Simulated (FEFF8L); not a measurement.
# Fine structure above the Si K edge of LaRhSi₃

LaRhSi₃ in the tetragonal space group I4mm; a = 4.270 Å and c = 9.869 Å. The EXAFS of one Si site was computed with FEFF from the structure: scattering paths within 5.5 Å, amplitude factor 1. Left: the oscillations, weighted by k². Right: the size of their Fourier transform over k from 3 to 11.5 1/Å. Ticks at the foot mark the neighbours' distances.

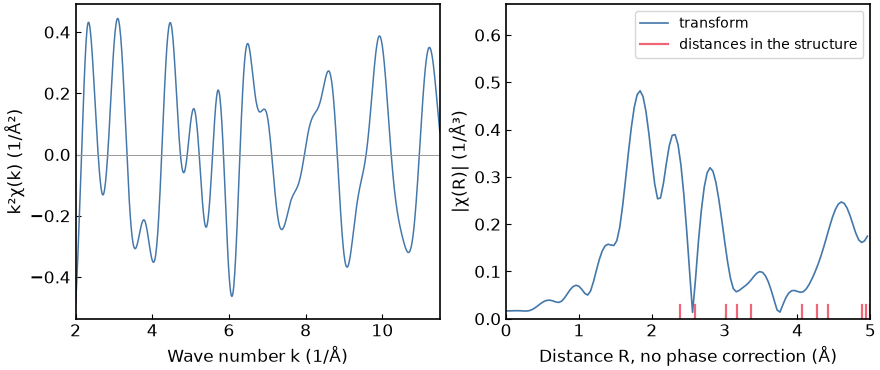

The nearest neighbours are two Rh at 2.38 Å, two Si at 2.60 Å, four Si at 3.02 Å and two La at 3.17 Å. The transform's peaks needn't stand at these distances: no phase correction is made, shells interfere, scattering over several neighbours adds peaks of its own, and a heavy neighbour alone can give two peaks. The crystal has two inequivalent Si sites, over which a measurement averages. The curves are for 150 K; the thermal damping follows a Debye model with 280 K, an assumed value. As all pairs share one Debye temperature, stiff bonds come out too soft and soft ones too stiff. The cell comes from a calculation, not from diffraction.

The run (FEFF8L, EXAFS paths, LaSi3Rh, core hole full) took 1 s on 1 thread of Arm Neoverse N1, shared host.
